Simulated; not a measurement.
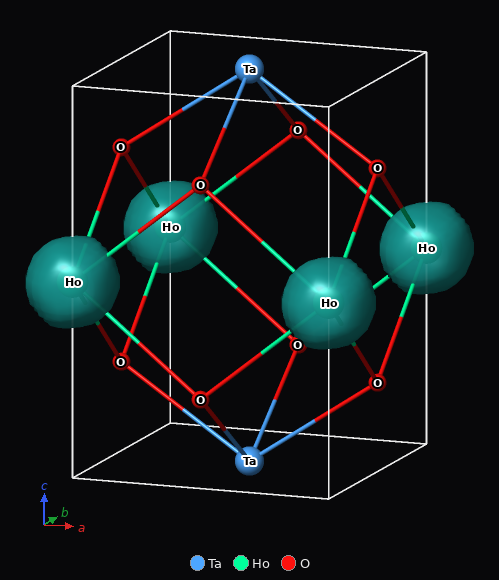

The picture shows: HoTaO4. Isosurface of the magnetisation density (up minus down) at +1 e/Å³ (teal), seen slightly off an axis. Sticks mark near contacts.

Space group P4/mmm; a structure from a database of computed crystals, not necessarily the ambient phase; computed pressure about −8 GPa in this cell; the SCF solution may not be the lowest one; no Hubbard U on the f states and no spin–orbit coupling; the program warned that a lower state may break the symmetry; spin-polarised.

The calculation used an electronic-structure code Kohn-Sham DFT of a periodic cell, PBE, built-in PAW.

Core electrons are frozen (PAW), and the valence fields are smoothed inside the atomic spheres.

```cif
data_structure
_symmetry_space_group_name_H-M 'P 1'
_symmetry_Int_Tables_number 1
_cell_length_a 3.6384
_cell_length_b 3.6384
_cell_length_c 5.3277
_cell_angle_alpha 90.000
_cell_angle_beta 90.000
_cell_angle_gamma 90.000
_cell_volume 70.53
loop_
_atom_site_label
_atom_site_type_symbol
_atom_site_fract_x
_atom_site_fract_y
_atom_site_fract_z
_atom_site_occupancy
Ta1 Ta 0.50000 0.50000 0.00000 1
Ho1 Ho 0.00000 0.00000 0.50000 1
O1 O 0.50000 0.00000 0.22664 1
O2 O 0.00000 0.50000 0.77336 1
O3 O 0.00000 0.50000 0.22664 1
O4 O 0.50000 0.00000 0.77336 1
```

Where is the spin, and how is it ordered?

Answer. The spin density sits on Ho: +3.9 μB in one cell of 6 atoms: parallel moments, as they must be, since the calculation's own cell holds one magnetic site. The cell of the calculation (6 atoms) carries 4.0 μB of net spin moment.

Time and hardware: the PBE single point behind this (6 atoms in its input) took 88 s of wall time on 2 threads of Intel Xeon at 2.5 GHz (Skylake/Cascade Lake), with a peak memory of 0.53 GiB. Launch command: `dft run input.yaml --threads 2 --pin off --max-ram 5120MiB --backend cpu --events-out ev --progress --plain --runs-dir out`. The host was shared with other jobs. The program was a development build.
